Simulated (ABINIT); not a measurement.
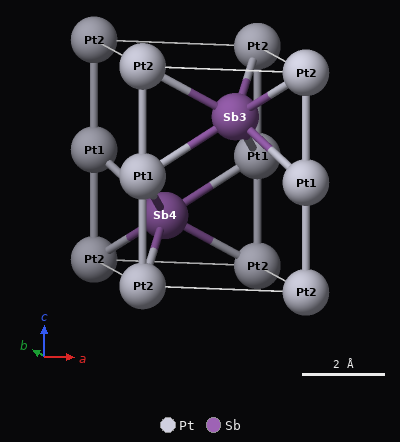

The input geometry (ball-and-stick view of the cell of the calculation, seen slightly off an axis; atoms are numbered from 1 in the order of the input). An atom can appear more than once, as a periodic image.

## Positron calculation, with input and output: SbPt (part 1 of 2)

SbPt (4 atoms in the cell), computed with Kohn-Sham DFT of a periodic cell, PBEsol, JTH PAW PBE v2.0, no spin polarisation (ABINIT 10.8.3).

The structure derives from an entry of the Crystallography Open Database.

The input
```
# Datasets
ndtset 2

# Pseudopotentials
pp_dirpath "./"
pseudos "Pt.GGA_PBE-JTH.xml, Sb.GGA_PBE-JTH.xml"

# Structure
acell 7.7856716335 7.7856716335 10.3368019017
rprim
     1.0000000000     0.0000000000     0.0000000000
    -0.5000000000     0.8660254038     0.0000000000
     0.0000000000     0.0000000000     1.0000000000
ntypat 2
znucl 78 51
natom 4
typat 1 1 2 2
xred
            0.0            0.0            1/2
            0.0            0.0            0.0
            2/3            1/3            3/4
            1/3            2/3            1/4

# Plane-wave basis
ecut 353.748021 eV
pawecutdg 26.0

# Exchange and correlation
ixc -116133

# SCF cycle
nstep 80

# Output
iomode 3
prteig 0
prtebands 0
prtwf 0

# Dataset 1: electrons
kptopt1 1
ngkpt1 6 6 4
nshiftk1 1
shiftk1 0.0 0.0 0.0
nband1 30
occopt1 3
tsmear1 0.00183747
tolvrs1 1.0e-10
prtden1 1

# Dataset 2: positron in the electrons' density
positron2 1
ixcpositron2 31
getden2 1
kptopt2 0
nkpt2 1
kpt2 0.0 0.0 0.0
nband2 1
occopt2 2
occ2 1.0
posocc2 1.0
toldfe2 1.0e-7
nline2 10
nnsclo2 2
optforces2 0
optstress2 0
prtden2 0
```

Run on 1 thread of Arm Neoverse V1, 24 GiB of memory available, shared host.

Launched with:
```bash
abinit run.abi > log 2>&1
```

What the program printed
```
.Version 10.8.3 of ABINIT
 DATASET    1 : space group P6_3/m m c (#194); Bravais hP (primitive hexag.)
================================================================================
 Values of the parameters that define the memory need for DATASET  1.
     intxc =       0    ionmov =       0      iscf =      17    lmnmax =      18
     lnmax =       6     mgfft =      36  mpssoang =       3    mqgrid =    3001
     natom =       4  nloc_mem =       2    nspden =       1   nspinor =       1
    nsppol =       1      nsym =      24    n1xccc =       1    ntypat =       2
    occopt =       3   xclevel =       2
       mpw =        1232          nfft =       26244          nkpt =          21
 PAW method is used; the additional fine FFT grid is defined by:
   mgfftf=        48    nfftf =     62208
================================================================================
================================================================================

 DATASET    2 : space group P6_3/m m c (#194); Bravais hP (primitive hexag.)
================================================================================
 Values of the parameters that define the memory need for DATASET  2.
     intxc =       0    ionmov =       0      iscf =      17    lmnmax =      18
     lnmax =       6     mgfft =      36  mpssoang =       3    mqgrid =    3001
     natom =       4  nloc_mem =       2    nspden =       1   nspinor =       1
    nsppol =       1      nsym =      24    n1xccc =       1    ntypat =       2
    occopt =       2   xclevel =       2
       mpw =         621          nfft =       26244          nkpt =           1
 PAW method is used; the additional fine FFT grid is defined by:
   mgfftf=        48    nfftf =     62208
================================================================================
================================================================================

--------------------------------------------------------------------------------
------------- Echo of variables that govern the present computation ------------
--------------------------------------------------------------------------------
 -outvars: echo values of preprocessed input variables --------
            acell      7.7856716335E+00  7.7856716335E+00  1.0336801902E+01 Bohr
              amu      1.95080000E+02  1.21753000E+02
             ecut      1.30000000E+01 Hartree
           getden1          0
           getden2          1
              ixc     -116133
      ixcpositron1          1
      ixcpositron2         31
           jdtset        1    2
           kptopt1          1
           kptopt2          0
         kptrlatt        6    0    0      0    6    0      0    0    4
          kptrlen1     4.13472076E+01
          kptrlen2     3.00000000E+01
            natom           4
            nband1         30
            nband2          1
           ndtset           2
            ngfft          27      27      36
          ngfftdg          36      36      48
             nkpt1         21
             nkpt2          1
            nline1          4
            nline2         10
           nnsclo1          0
           nnsclo2          2
            nstep          80
             nsym          24
           ntypat           2
           occopt1          3
           occopt2          2
        optforces1          2
        optforces2          0
        optstress1          1
        optstress2          0
        pawecutdg      2.60000000E+01 Hartree
         positron1          0
         positron2          1
           prtden1          1
           prtden2          0
        prtebands           0
           prteig           0
            prtwf           0
            rprim      1.0000000000E+00  0.0000000000E+00  0.0000000000E+00
                      -5.0000000000E-01  8.6602540380E-01  0.0000000000E+00
                       0.0000000000E+00  0.0000000000E+00  1.0000000000E+00
           shiftk1     0.00000000E+00  0.00000000E+00  0.00000000E+00
           shiftk2     5.00000000E-01  5.00000000E-01  5.00000000E-01
          spgroup         194
           toldfe1     0.00000000E+00 Hartree
           toldfe2     1.00000000E-07 Hartree
           tolvrs1     1.00000000E-10
           tolvrs2     0.00000000E+00
           tsmear1     1.83747000E-03 Hartree
           tsmear2     1.00000000E-02 Hartree
            typat      1  1  2  2
           useylm           1
           xangst      0.0000000000E+00  0.0000000000E+00  2.7349999981E+00
                       0.0000000000E+00  0.0000000000E+00  0.0000000000E+00
                       2.0599999986E+00  1.1893415538E+00  4.1024999972E+00
                       7.4136665512E-17  2.3786831075E+00  1.3674999991E+00
            xcart      0.0000000000E+00  0.0000000000E+00  5.1684009509E+00
                       0.0000000000E+00  0.0000000000E+00  0.0000000000E+00
                       3.8928358168E+00  2.2475298068E+00  7.7526014263E+00
                       1.4009799371E-16  4.4950596135E+00  2.5842004754E+00
             xred      0.0000000000E+00  0.0000000000E+00  5.0000000000E-01
                       0.0000000000E+00  0.0000000000E+00  0.0000000000E+00
                       6.6666666667E-01  3.3333333333E-01  7.5000000000E-01
                       3.3333333333E-01  6.6666666667E-01  2.5000000000E-01
            znucl       78.00000   51.00000

================================================================================

 chkinp: Checking input parameters for consistency, jdtset=   1.

 chkinp: Checking input parameters for consistency, jdtset=   2.

================================================================================
== DATASET  1 ==================================================================

--- !DatasetInfo
iteration_state: {dtset: 1, }
dimensions: {natom: 4, nkpt: 21, mband: 30, nsppol: 1, nspinor: 1, nspden: 1, mpw: 1232, }
cutoff_energies: {ecut:  13.0, pawecutdg:  26.0, }
electrons: {nelect:   5.00000000E+01, charge:   0.00000000E+00, occopt:   3.00000000E+00, tsmear:   1.83747000E-03, }
meta: {optdriver: 0, ionmov: 0, optcell: 0, iscf: 17, paral_kgb: 0, }
...

 Real(R)+Recip(G) space primitive vectors, cartesian coordinates (Bohr,Bohr^-1):
 R(1)=  7.7856716  0.0000000  0.0000000  G(1)=  0.1284411  0.0741555  0.0000000
 R(2)= -3.8928358  6.7425894  0.0000000  G(2)=  0.0000000  0.1483110  0.0000000
 R(3)=  0.0000000  0.0000000 10.3368019  G(3)=  0.0000000  0.0000000  0.0967417
 Unit cell volume ucvol=  5.4263649E+02 bohr^3
 Angles (23,13,12)=  9.00000000E+01  9.00000000E+01  1.20000000E+02 degrees

 Coarse grid specifications (used for wave-functions):

 getcut: wavevector=  0.0000  0.0000  0.0000  ngfft=  27  27  36
         ecut(hartree)=     13.000   => boxcut(ratio)=   2.05953

 Fine grid specifications (used for densities):

 getcut: wavevector=  0.0000  0.0000  0.0000  ngfft=  36  36  48
         ecut(hartree)=     26.000   => boxcut(ratio)=   2.01444

--- Pseudopotential description ------------------------------------------------
- pspini: atom type   1  psp file is ./Pt.GGA_PBE-JTH.xml
 Pseudopotential format is: paw10
 basis_size (lnmax)=  6 (lmn_size= 18), orbitals=   0   0   1   1   2   2
 Spheres core radius: rc_sph= 2.51621648
 Shapefunction is SIN type: shapef(r)=[sin(pi*r/rshp)/(pi*r/rshp)]**2
 Radius for shape functions =  2.25451594
 Compensation charge density is not taken into account in XC energy/potential

- pspini: atom type   2  psp file is ./Sb.GGA_PBE-JTH.xml
 Pseudopotential format is: paw10
 basis_size (lnmax)=  6 (lmn_size= 18), orbitals=   0   0   1   1   2   2
 Spheres core radius: rc_sph= 2.40089151
 Shapefunction is BESSEL type: shapef(r,l)=aa(1,l)*jl(q(1,l)*r)+aa(2,l)*jl(q(2,l)*r)
 Radius for shape functions =  2.00542650
 Compensation charge density is not taken into account in XC energy/potential

   5.74769831E+03                                ecore*ucvol(ha*bohr**3)
--------------------------------------------------------------------------------

================================================================================

--- !BeginCycle
iteration_state: {dtset: 1, }
solver: {iscf: 17, nstep: 80, nline: 4, wfoptalg: 10, }
tolerances: {tolvrs: 1.00E-10, }
...

     iter   Etot(hartree)      deltaE(h)  residm     nres2
 ETOT  1  -216.79784892078    -2.168E+02 1.246E+01 1.253E+01
 ETOT  2  -219.62248454712    -2.825E+00 3.798E-02 1.400E+01
 ETOT  3  -219.41345809738     2.090E-01 1.918E-02 1.659E+00
 ETOT  4  -219.42860997598    -1.515E-02 7.268E-03 3.928E-01
 ETOT  5  -219.42510570506     3.504E-03 2.205E-03 9.999E-02
 ETOT  6  -219.42550819754    -4.025E-04 1.376E-03 1.601E-02
 ETOT  7  -219.42576916607    -2.610E-04 1.417E-03 3.624E-03
 ETOT  8  -219.42580311026    -3.394E-05 2.622E-03 1.401E-03
 ETOT  9  -219.42581542764    -1.232E-05 1.367E-03 2.699E-04
 ETOT 10  -219.42581377639     1.651E-06 1.092E-03 1.481E-04
 ETOT 11  -219.42581415468    -3.783E-07 5.437E-04 5.485E-05
 ETOT 12  -219.42581403992     1.148E-07 3.446E-04 7.933E-06
 ETOT 13  -219.42581403739     2.524E-09 1.572E-04 1.839E-07
 ETOT 14  -219.42581404626    -8.867E-09 1.249E-04 4.715E-08
 ETOT 15  -219.42581404642    -1.615E-10 6.203E-05 4.420E-09
 ETOT 16  -219.42581404658    -1.569E-10 6.541E-05 1.378E-09
 ETOT 17  -219.42581404661    -3.490E-11 4.781E-05 2.746E-10
 ETOT 18  -219.42581404664    -3.027E-11 4.921E-05 3.219E-11

 At SCF step   18       nres2   =  3.22E-11 < tolvrs=  1.00E-10 =>converged.

 Cartesian components of stress tensor (hartree/bohr^3)
  sigma(1 1)= -6.72714834E-05  sigma(3 2)=  0.00000000E+00
  sigma(2 2)= -6.72714841E-05  sigma(3 1)=  0.00000000E+00
  sigma(3 3)= -1.17515366E-04  sigma(2 1)=  0.00000000E+00

--- !ResultsGS
iteration_state: {dtset: 1, }
comment   : Summary of ground state results
lattice_vectors:
- [  7.7856716,   0.0000000,   0.0000000, ]
- [ -3.8928358,   6.7425894,   0.0000000, ]
- [  0.0000000,   0.0000000,  10.3368019, ]
lattice_lengths: [   7.78567,    7.78567,   10.33680, ]
lattice_angles: [ 90.000,  90.000, 120.000, ] # degrees, (23, 13, 12)
lattice_volume:   5.4263649E+02
convergence: {deltae: -3.027E-11, res2:  3.219E-11, residm:  4.921E-05, diffor: null, }
etotal    :  -2.19425814E+02
entropy   :   0.00000000E+00
fermie    :   3.37551191E-01
cartesian_stress_tensor: # hartree/bohr^3
- [ -6.72714834E-05,   0.00000000E+00,   0.00000000E+00, ]
- [  0.00000000E+00,  -6.72714841E-05,   0.00000000E+00, ]
- [  0.00000000E+00,   0.00000000E+00,  -1.17515366E-04, ]
pressure_GPa:   2.4719E+00
xred      :
- [  0.0000E+00,   0.0000E+00,   5.0000E-01, Pt]
- [  0.0000E+00,   0.0000E+00,   0.0000E+00, Pt]
- [  6.6667E-01,   3.3333E-01,   7.5000E-01, Sb]
- [  3.3333E-01,   6.6667E-01,   2.5000E-01, Sb]
cartesian_forces: # hartree/bohr
- [ -0.00000000E+00,  -0.00000000E+00,  -0.00000000E+00, ]
- [ -0.00000000E+00,  -0.00000000E+00,  -0.00000000E+00, ]
- [ -0.00000000E+00,  -0.00000000E+00,  -0.00000000E+00, ]
- [ -0.00000000E+00,  -0.00000000E+00,  -0.00000000E+00, ]
force_length_stats: {min:   0.00000000E+00, max:   0.00000000E+00, mean:   0.00000000E+00, }
...

 Integrated electronic density in atomic spheres:
 ------------------------------------------------
 Atom  Sphere_radius  Integrated_density
    1        2.51622          8.73186085
    2        2.51622          8.73186085
    3        2.40089         12.45240271
    4        2.40089         12.45240271

================================================================================

 ----iterations are completed or convergence reached----

 Mean square residual over all n,k,spin=   10.530E-08; max=  49.207E-06
 reduced coordinates (array xred) for    4 atoms
       0.000000000000      0.000000000000      0.500000000000
       0.000000000000      0.000000000000      0.000000000000
       0.666666666667      0.333333333333      0.750000000000
       0.333333333333      0.666666666667      0.250000000000
 rms dE/dt=  0.0000E+00; max dE/dt=  0.0000E+00; dE/dt below (all hartree)
    1       0.000000000000      0.000000000000      0.000000000000
    2       0.000000000000      0.000000000000      0.000000000000
    3       0.000000000000      0.000000000000      0.000000000000
    4       0.000000000000      0.000000000000      0.000000000000

 cartesian coordinates (angstrom) at end:
    1      0.00000000000000     0.00000000000000     2.73499999814376
    2      0.00000000000000     0.00000000000000     0.00000000000000
    3      2.05999999861354     1.18934155375153     4.10249999721564
    4      0.00000000000000     2.37868310750305     1.36749999907188
```

Run time: the ABINIT run behind this (4 atoms in its input) took 50 s on one thread of Arm Neoverse V1. The machine was shared with other jobs.
